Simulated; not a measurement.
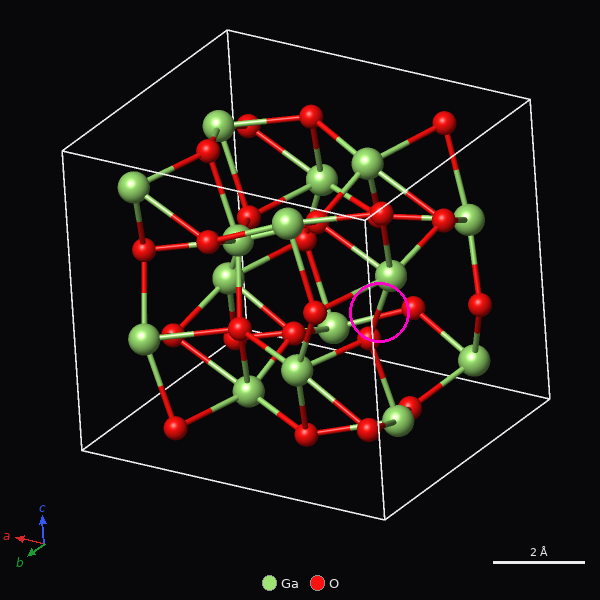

Ball-and-stick representation of a periodic structure, projected from a general direction. Lines trace the edges of the supercell. The host is Ga$_{2}$O$_{3}$, in a cell of 40 sites, and the cell carries a charge of -1. A ring marks the defect's site.

Question: What defect is present?

Answer: A gallium vacancy. Around the empty site lie six O at about 2.1 to 2.2 Å.

The atoms were relaxed in the host's cell with DFT PBE, scalar-relativistic, plane waves, PAW.

Timing: the PBE relaxation behind this took 76 s (wall time) on 4 threads of Intel Xeon Platinum 8488C (Sapphire Rapids). Shared machine; development build.
